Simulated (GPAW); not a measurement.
# Bands by layer and vacuum level of monolayer T-ZrS2, part 2 of 2

Wanted: the bands by layer, the work function or ionisation potential, and valence spectra of monolayer T-ZrS2.

GPAW 26.7.0; DFT, PBEsol, PAW datasets of GPAW, plane waves, scalar-relativistic.

So far, gap on the k-mesh (eV): step 2 (relaxing the atoms) 1.03.

## 3. Layer-resolved bands, DOS and potential

The main run: bands along the zone's path, the DOS and the planar potential.

Input file run.py:

```python
import json
import numpy as np
from ase import Atoms
from ase.parallel import paropen
from gpaw import GPAW, PW, FermiDirac, Mixer, MixerDif, setup_paths

setup_paths.insert(0, '.')
atoms = Atoms(['S', 'Zr', 'S'],
              cell=[[3.629999, 0.0, 0.0], [-1.815, 3.143671, 0.0], [0.0, 0.0, 17.91564]],
              scaled_positions=[[0.333333, 0.666667, 0.580748], [0.0, -0.0, 0.5], [0.666667, 0.333333, 0.419252]],
              pbc=(True, True, True))
params = dict(mode=PW(420),
              xc='PBEsol',
              kpts={'size': (12, 12, 1), 'gamma': True},
              occupations=FermiDirac(0.02),
              nbands=-8,
              maxiter=200,
              txt='gs.txt',
              mixer=Mixer(0.05, 8, 80))
atoms.calc = calc = GPAW(**params)
atoms.get_potential_energy()
ef = calc.get_fermi_level()
nk, ns = len(calc.get_ibz_k_points()), calc.get_number_of_spins()
out = dict(free=atoms.get_potential_energy(force_consistent=True), ef=ef, nel=calc.get_number_of_electrons(), cell=atoms.cell[:], frac=atoms.get_scaled_positions(wrap=False),
           eig=[[calc.get_eigenvalues(k, s) for k in range(nk)] for s in range(ns)], forces=atoms.get_forces(apply_constraint=False))
out['v'] = calc.get_electrostatic_potential().mean(axis=(0, 1))
out['site_potential'] = calc.get_atomic_electrostatic_potentials()
dos = calc.dos(shift_fermi_level=False)
e = ef + np.arange(-30, 12, 0.05)
out['e'], out['dos'] = e - ef, dos.raw_dos(e, width=0.12)
kpts = [[0.333333, 0.333333, 0.0], [0.316667, 0.316667, 0.0], [0.3, 0.3, 0.0], [0.283333, 0.283333, 0.0], ..., [0.35, 0.3, 0.0]]  # list cut here
bands = calc.fixed_density(kpts=kpts, symmetry='off', txt='bands.txt', convergence={'bands': -2})
out['band_e'] = [[bands.get_eigenvalues(k, s) for k in range(len(kpts))] for s in range(ns)]
bands.write('bands.gpw', mode='all')
with paropen('out.json', 'w') as f:
    json.dump(out, f, default=lambda a: a.tolist())
```

Command:

```
gpaw-setup -f PBEsol S > setup.log
gpaw-setup -f PBEsol Zr > setup.log
OMP_NUM_THREADS=1 mpirun -n 4 gpaw python run.py > run.log
```

Numbers of over 12 decimals in the logs are rounded to 6 here.

Log:

```text
__  _  _
 | _ |_)|_||  |
 |__||  | ||/\| - 26.7.0

units:  Angstrom and eV
cores:  4
OpenMP: True

Versions:

Paths:

Git-hashes:

OMP_NUM_THREADS: 1

Environment variables:
  GPAW_CPUPY:          False
  GPAW_DEBUG:          False
  GPAW_MPI_BACKEND:    cgpaw
  GPAW_MPI_OPTIONS:    None
  GPAW_NO_C_EXTENSION: False
  GPAW_NO_GPU_MPI:     False
  GPAW_TRACE:          False
  GPAW_USE_GPUS:       False

Input parameters:
  mode=PW(ecut=420.0),
  kpts=MonkhorstPack(size=(12, 12, 1), gamma=True),
  maxiter=200,
  mixer=Pulay(name='pulay', nmaxold=8, beta=0.05, weight=80, sigma=0.015, g_ss=None),
  nbands=-8,
  occupations=Occupations(name='fermi-dirac', width=0.02, fixmagmom=False),
  xc=XC(name='PBEsol')

Diagonalizing LCAO Hamiltonian
Converting LCAO to pw mode

         S

       Zr
            S

Atoms  # Å, Bohr magnetons
|   | symbol |         x |        y |         z |    initial magnetic moments |
|---|--------|-----------|----------|-----------|-----------------------------|
| 0 |      S | -0.000002 | 2.095782 | 10.404472 | ( 0.0000,  0.0000,  0.0000) |
| 1 |     Zr |  0.000000 | 0.000000 |  8.957820 | ( 0.0000,  0.0000,  0.0000) |
| 2 |      S |  1.815001 | 1.047889 |  7.511168 | ( 0.0000,  0.0000,  0.0000) |

Unit cell  # Å
| periodic |         x |        y |         z |   lengths |     angles |
|----------|-----------|----------|-----------|-----------|------------|
|      yes |  3.629999 | 0.000000 |  0.000000 |  3.629999 |  90.000000 |
|      yes | -1.815000 | 3.143671 |  0.000000 |  3.629999 |  90.000000 |
|      yes |  0.000000 | 0.000000 | 17.915640 | 17.915640 | 120.000010 |

Number of symmetries: 2
Symmetry operations  # r_c * U_cc + t_c -> r_c
|   | kind |            matrix            |
|---|------|------------------------------|
| 0 |  E   |  1, 0, 0,  0, 1, 0,  0, 0, 1 |
| 1 |  i   | -1, 0, 0,  0,-1, 0,  0, 0,-1 |

BZ-sampling:
  Number of BZ points: 144
  Number of IBZ points: 74

  Monkhorst-Pack size: [12, 12, 1]
  Monkhorst-Pack shift: [0.041667, 0.041667, 0.0]

K-points  # in reciprocal-cell coordinates
|     |                                coordinates |     weight |
|-----|--------------------------------------------|------------|
|   0 | ( -0.00000000,  -0.00000000,   0.00000000) | 0.00694444 |
|   1 | ( -0.00000000,   0.08333333,   0.00000000) | 0.01388889 |
|   2 | ( -0.00000000,   0.16666667,   0.00000000) | 0.01388889 |
|   3 | ( -0.00000000,   0.25000000,   0.00000000) | 0.01388889 |
|   4 | ( -0.00000000,   0.33333333,   0.00000000) | 0.01388889 |
|   5 | ( -0.00000000,   0.41666667,   0.00000000) | 0.01388889 |
|   6 | ( -0.00000000,   0.50000000,   0.00000000) | 0.00694444 |
|   7 | (  0.08333333,  -0.41666667,   0.00000000) | 0.01388889 |
|   8 | (  0.08333333,  -0.33333333,   0.00000000) | 0.01388889 |
|   9 | (  0.08333333,  -0.25000000,   0.00000000) | 0.01388889 |
| ... |                                            |            |
|  73 | (  0.50000000,   0.50000000,   0.00000000) | 0.00694444 |

Plane wave coefficients: 4062
Cutoff: 420.0 eV

Spin-components: 1 (collinear spins)
Bands:           20
Projectors:      16
Spin-degeneracy: 2
Datatype:        complex128

  Storage: CPU
  Wave functions: 92_896_640 bytes (23_224_160 per core)
  Projectors: 106_831_136 bytes (26_707_784 per core)

Parallelization:
  kpt:    4
  domain: 1
  band:   1

Density:
  Valence electrons: 24.0
  Components: 1
  Grid points: [18 18 90]
  Charge: 0.0  # |e|

Potential:
  Grid points: [18 18 90]

species:
  S:
    name:    Sulfur
    Z:       16.0
    valence: 6
    core:    10
    charge:  0.0  # [|e|]
    compensation charges:
      type: gauss
      rc: 0.24  # [Å]
      lmax: 2
    cutoffs:
      filter: 1.77  # [Å]
      core: 1.66  # [Å]
    projectors
    | kind |    occ | energy [eV] | rcut [Å] |
    |------|--------|-------------|----------|
    |   3s |  2.000 |     -17.192 |    0.974 |
    |   3p |  4.000 |      -6.978 |    0.979 |
    |    s |        |      10.020 |    0.974 |
    |    p |        |      20.234 |    0.979 |
    |    d |        |       0.000 |    0.900 |

    Using partial waves for S as LCAO basis

  Zr:
    name:    Zirconium
    Z:       40.0
    valence: 12
    core:    28
    charge:  0.0  # [|e|]
    compensation charges:
      type: gauss
      rc: 0.40  # [Å]
      lmax: 2
    cutoffs:
      filter: 2.39  # [Å]
      core: 1.59  # [Å]
    projectors
    | kind |    occ | energy [eV] | rcut [Å] |
    |------|--------|-------------|----------|
    |   4s |  2.000 |     -54.429 |    1.323 |
    |   5s |  2.000 |      -4.463 |    1.323 |
    |   4p |  6.000 |     -32.434 |    1.334 |
    |   5p |  0.000 |      -1.454 |    1.334 |
    |   4d |  2.000 |      -3.613 |    1.244 |
    |    d |        |      23.598 |    1.244 |

    Using partial waves for Zr as LCAO basis

Reference energy: -119518.249540  # eV

eigensolver:
  PPCG
  Converge bands: occupied
  niter=2

density mixing:
  Pulay-Mixer
  Linear mixing parameters: 0.05
  Old densities: 8
  Fourier metric: weight=80, sigma=0.015

occupation numbers:
  Fermi-Dirac:
    width: 0.0200  # eV

poisson solver:
  ecut: 3360.0  # eV

xc functional:
  name: PBEsol with 2 nearest neighbor stencil

Initialization done in: 3.211 s

convergence criteria:
- Maximum [total energy] change in last 3 cyles: 0.0005 eV / valence electron
- Maximum integral of absolute [dens]ity change: 0.0001 electrons / valence electron
- Maximum integral of absolute [eigenst]ate change: 4e-08 eV^2 / valence electron
maximum number of iterations: 200

SCF iterations
|iter     |     time |      energy | eigst |  dens |
|---------|----------|-------------|-------|-------|
|iter:   1|       0s |  -22.011050 | +0.35 |       |
|iter:   2|       2s |  -21.884333 | -1.33 | -1.05 |
|iter:   3|       5s |  -21.369158 | -1.28 | -1.10 |
|iter:   4|       8s |  -21.334696 | -2.31 | -1.40 |
|iter:   5|      10s |  -21.316564 | -2.22 | -1.49 |
|iter:   6|      13s |  -21.337144 | -2.40 | -1.73 |
|iter:   7|      15s |  -21.315191 | -2.55 | -1.91 |
|iter:   8|      18s |  -21.315274 | -4.05 | -2.79 |
|iter:   9|      21s |  -21.315164c| -4.18 | -2.89 |
|iter:  10|      23s |  -21.315136c| -5.26 | -3.21 |
|iter:  11|      26s |  -21.315134c| -5.91 | -3.59 |
|iter:  12|      29s |  -21.315134c| -6.66 | -3.97 |
|iter:  13|      31s |  -21.315134c| -7.71c| -4.49c|

Converged in 13 steps
SCF loop duration: 34.101 s (2.623 s/step)
Energy contributions relative to reference atoms: (reference = -119518.249540)

Energy contributions:
  Kinetic:          18.917901
  Coulomb:         -22.131633
  Zero:              0.272936
  External:          0.000000
  Xc:              -18.374339
  Entropy:          -0.000000
  Spinorbit:         0.000000
  ----------------------------
  Free energy:     -21.315134
  Extrapolated:    -21.315134

dipole moment: (-6.632081, -11.487103, 0.000005)  # |e|*Ang

Fermi level: -2.063
Eigenvalues  # (at kpt = [-0.000, -0.000, 0.000])
| band index |      eig [eV] | occ [0-2] |
|------------|---------------|-----------|
|          0 |       -51.327 |     2.000 |
|        ... |               |           |
|          4 |       -15.150 |     2.000 |
|          5 |       -13.932 |     2.000 |
|          6 |        -6.508 |     2.000 |
|          7 |        -5.316 |     2.000 |
|          8 |        -5.316 |     2.000 |
|          9 |        -3.548 |     2.000 |
|         10 |        -2.622 |     2.000 |
|         11 |        -2.622 |     2.000 |
|         12 |        -1.006 |     0.000 |
|         13 |        -1.006 |     0.000 |
|         14 |        -0.069 |     0.000 |
|         15 |         2.687 |     0.000 |
|         16 |         2.687 |     0.000 |
|         17 |         2.936 |     0.000 |
|         18 |         3.382 |     0.000 |
|         19 |         3.970 |     0.000 |

Gap: 1.035 eV
Transition (v -> c):
  (s=0, k=0, n=11, [-0.00, -0.00, 0.00]) -> (s=0, k=73, n=12, [0.50, 0.50, 0.00])
Direct/indirect transitions are different
Direct gap: 1.616 eV
Transition at: (s=0, k=0, n=11, [-0.00, -0.00, 0.00])

Forces  # eV/Ang
|        x |        y |        z |
|----------|----------|----------|
|  0.00000 |  0.00002 |  0.00772 |  # S    0
|  0.00000 |  0.00000 |  0.00000 |  # Zr   1
| -0.00000 | -0.00002 | -0.00772 |  # S    2

Force computation time: 0.194  # s
```

It took 73 s on 4 MPI ranks of Intel Xeon Platinum 8259CL at 2.50GHz (Skylake/Cascade Lake), shared host; 4.9 min of CPU time.

This step gave:

* free energy: -21.32 eV
* Fermi energy: -2.063 eV
* gap on the k-mesh: 1.035 eV
* ionisation potential, upper face: 6.381 eV
* upper vacuum level less the lowest empty level (Kohn–Sham affinity): 5.346 eV
* ionisation potential, lower face: 6.381 eV

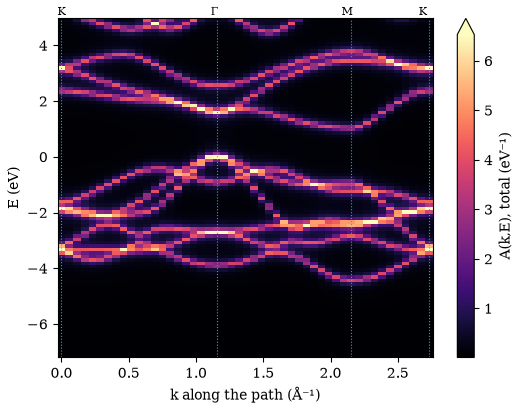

A(k,E), total over k along the path and E. Zero: valence-band maximum.

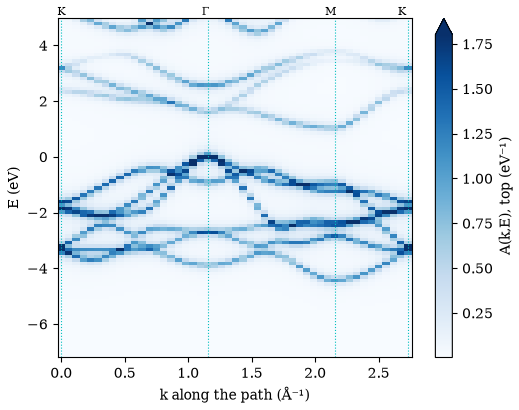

A(k,E), top over k along the path and E. Zero: valence-band maximum.

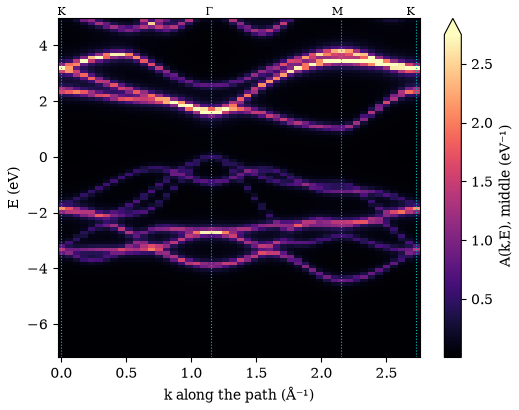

A(k,E), middle over k along the path and E. Zero: valence-band maximum.

Peaks of A(k,E) at the labelled points: for each region the eleven nearest the zero at most, each over 6 % of that point's highest, and the highest may be left out; weight and spread sum the levels within three half widths or 0.3 eV, so near peaks share levels. Peaks of the spectral function, the first 40 of 60 rows:

```tsv
point	weight on	E (eV)	A (1/eV)	weight near the peak	rms spread of levels (eV)
K	total	-3.36	8.787	3	0.075
K	total	-3.24	5.764	3	0.075
K	total	-1.88	8.331	3	0.121
K	total	-1.64	4.704	3	0.121
K	total	2.38	4.069	1	0
K	total	3.16	7.898	2	0
K	top	-3.36	2.579	0.919	0.076
K	top	-3.22	1.872	0.919	0.076
K	top	-1.88	2.373	0.959	0.126
K	top	-1.64	1.787	0.959	0.126
K	top	2.38	0.442	0.107	0
K	top	3.16	1.194	0.303	0
K	middle	-3.36	1.647	0.496	0.064
K	middle	-1.88	2.449	0.655	0.063
K	middle	2.38	2.219	0.546	0
K	middle	3.16	4.226	1.071	0
Γ	total	-3.88	4.006	1	0
Γ	total	-2.7	7.94	2	0
Γ	total	-0.92	4.055	1	0
Γ	total	0	8.022	2	0
Γ	total	1.62	8.009	2	0
Γ	total	2.56	4.033	1	0
Γ	top	-3.88	1.012	0.253	0
Γ	top	-2.7	1.659	0.417	0
Γ	top	-0.92	1.159	0.285	0
Γ	top	0	2.992	0.748	0
Γ	top	1.62	0.785	0.193	0
Γ	top	2.56	1.095	0.274	0
Γ	middle	-3.88	1.582	0.396	0
Γ	middle	-2.7	2.823	0.712	0
Γ	middle	-0.92	0.842	0.208	0
Γ	middle	0	0.504	0.121	0
Γ	middle	1.62	4.395	1.104	0
Γ	middle	2.56	0.771	0.186	0
M	total	-4.42	4.001	1	0
M	total	-2.84	4.282	1	0
M	total	-2.46	5.43	2	0.062
M	total	-2.38	5.355	2	0.062
M	total	-1.22	4.349	2	0.134
M	total	-0.96	4.303	2	0.134
```

From the valence-band maximum. The planar mean, electrostatic potential by z:

```tsv
z (Å)	planar mean, electrostatic potential (eV)
0	6.38
2	6.38
4	6.38
6	6.05
8	-6.27
10	-7.31
12	6.13
14	6.38
16	6.38
```

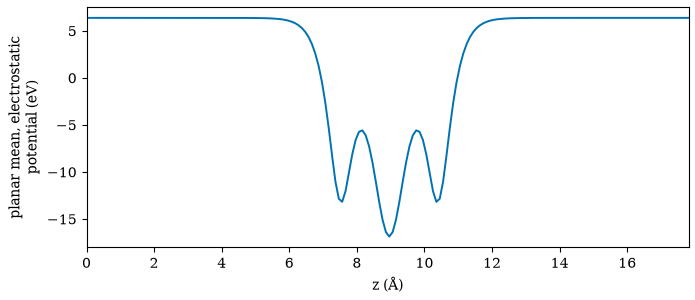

Planar mean, electrostatic potential against z.

The DOS has structure finer than the step of the table below, so its rows give means over 1 eV, whole bins alone (the curve runs from -13.7 to 5.66 eV). Peaks (eV: height): -11.3: 7.39, -3.1: 5.21, -2.4: 6.45, -1.2: 4.62, -0.5: 3.05, 3.6: 4.10, 5.2: 3.46.

DOS against E, zero at the valence-band maximum; means over each step:

```tsv
E (eV)	DOS (states/eV/cell)
-13	0.0388
-12	1.60
-11	2.36
-10	0
-9	0
-8	0
-7	0
-6	0
-5	0.0131
-4	1.54
-3	3.59
-2	3.47
-1	2.91
0	0.486
1	0.637
2	1.84
3	2.44
4	1.18
5	2.59
```

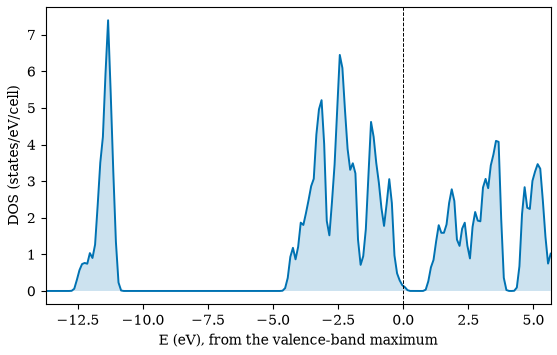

DOS, plotted against E.

Electrostatic potential energy averaged over the atom's compensation charge by atom:

```tsv
atom	electrostatic potential energy averaged over the atom's compensation charge (eV)
S1	-189
Zr2	-101
S3	-189
```

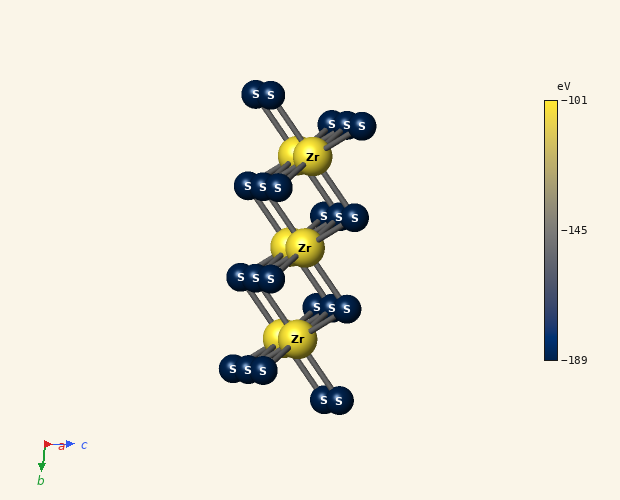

Atoms coloured by electrostatic potential energy averaged over the atom's compensation charge. 1×2×1 cells are drawn. Some periodic images of atoms are drawn too.

States with weight above 0.08 nearest the zero at K of the zone, within the window kept, -4.4 to 4.9 eV (levels that the program groups as degenerate share a row):

```tsv
E (eV)	weight, total	weight, top	weight, middle
-3.37	2.00	0.58	0.39
-3.21	1.00	0.34	0.10
-1.89	2.00	0.56	0.61
-1.63	1.00	0.40	0.04
2.38	1.00	0.11	0.55
3.17	2.00	0.30	1.07
```

States with weight above 0.08 nearest the zero at Γ of the zone, within the window kept, -4.4 to 4.9 eV (levels that the program groups as degenerate share a row):

```tsv
E (eV)	weight, total	weight, top	weight, middle
-3.89	1.00	0.25	0.40
-2.69	2.00	0.42	0.71
-0.93	1.00	0.28	0.21
0.00	2.00	0.75	0.12
1.62	2.00	0.19	1.10
2.55	1.00	0.27	0.19
```

States with weight above 0.08 nearest the zero at M of the zone, within the window kept, -4.4 to 4.9 eV (levels that the program groups as degenerate share a row):

```tsv
E (eV)	weight, total	weight, top	weight, middle
-4.42	1.00	0.28	0.23
-2.85	1.00	0.35	0.13
-2.48	1.00	0.28	0.20
-2.36	1.00	0.28	0.30
-1.22	1.00	0.31	0.22
-0.95	1.00	0.35	0.10
1.03	1.00	0.23	0.30
3.44	1.00	0.02	0.83
3.77	1.00	0.06	0.68
```

The largest force component on a free atom is 0.008 eV/Å, so the atoms are at rest for these settings too.

## 4. Summary of results

| Property | Result |
| --- | --- |
| ionisation potential | 6.38 eV |
| electron affinity (Kohn–Sham) | 5.35 eV |

**Reading.** The valence top of monolayer T-ZrS2 lies 6.38 eV below the vacuum and the lowest empty level 5.35 eV. The gap on the path is indirect, from Γ to M. The in-plane lattice is the parent's, not this functional's own, and band edges are sensitive to such strain. The affinity uses the Kohn–Sham gap, which is too small, so the true affinity is lower and the true ionisation potential usually higher.

[Logs are printed without paths, hosts, clocks, repeated set-up lines and the standing remarks that a program may print on its own settings, such as how far it seeks lower states.]

[Hosts, paths, dates, database ids (printed as entryN), source tags and the programs' standing remarks are cut or masked in the printed files.]

[Maps of the electrostatic potential energy from the unnamed code leave out the sawtooth potential of an applied field or a dipole correction, so their vacuum need not be flat; work functions include it.]
